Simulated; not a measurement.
# Li vacancy in Li₃VO₄: how the atoms around it move

A Li vacancy in Li₃VO₄, a crystal with space group Pmn2₁: neutral, in a supercell of 63 atoms whose total spin moment was set to 1 μB. The atoms were relaxed with PBEsol.

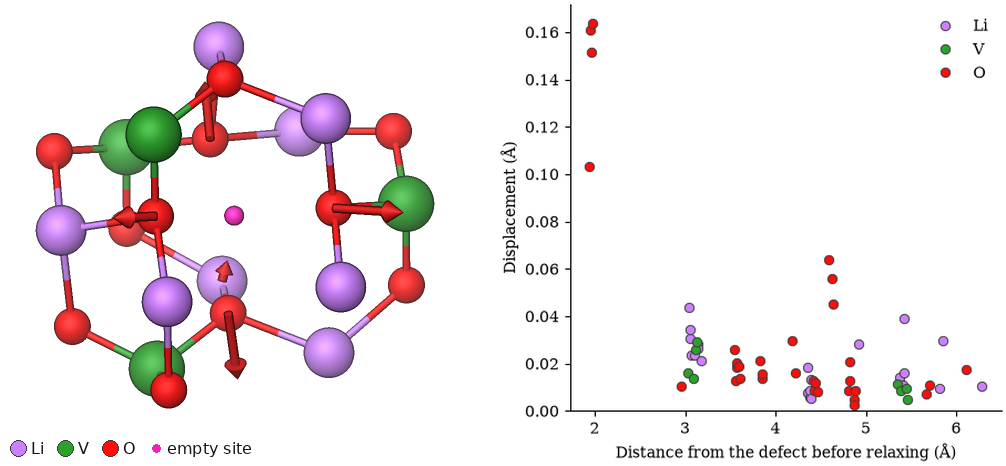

Left: the surroundings of the defect before relaxing, with arrows 9 times as long as the displacements. Right: how far each atom moves.

The nearest neighbours of the empty site are four O. Their distance from it grows from 1.96 to 2.10 Å on average. The largest displacement is 0.16 Å; beyond 4.8 Å, half the shortest distance between a defect and its periodic image, no atom moves by more than 0.04 Å.

Measured cost: 3.2 min on 4 threads of Arm Neoverse V2, shared host (relaxation of atoms, PBEsol, spin-polarised, Li23V8O32, 63 atoms, k-mesh 1×1×1, cutoff 420 eV).
